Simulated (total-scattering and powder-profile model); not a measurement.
# When intensities mislead: texture in LiCrP₂O₇

LiCrP₂O₇ (space group C2, No. 5), a = 6.541 Å, b = 8.141 Å, c = 4.504 Å and β = 103.5° (computed by DFT). The lines were simulated for Cu Kα₁ and Kα₂ radiation, once for crystallites that point in all directions alike and once for a sample with a preferred orientation. Lines that stand closer than their width are drawn as one, and each pattern is scaled to its own strongest.

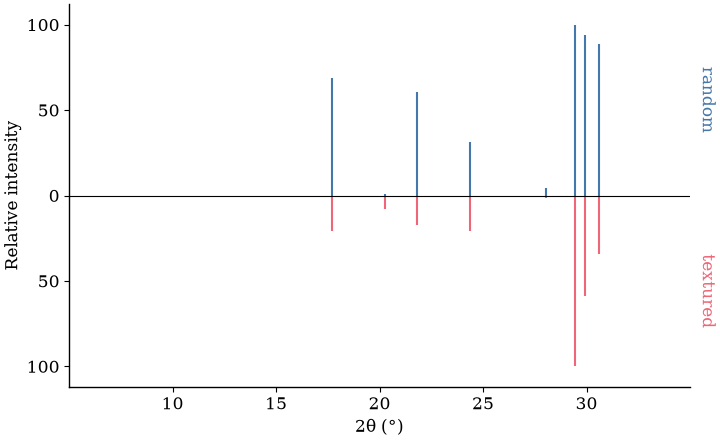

The clearest sign is the peak at 30.6°, (201̄): 89 % of the strongest in the random powder, 34 % in the textured one. The texture follows the March–Dollase function with parameter 0.5, under 1: crystallites lie mostly with (001) planes parallel to the sample's surface, as plates do, and reflections of planes near to them gain. Positions don't change, so such a pattern still fits the lattice but not the intensities that the structure alone would give. Whether LiCrP₂O₇ takes this structure at room conditions isn't tested here.
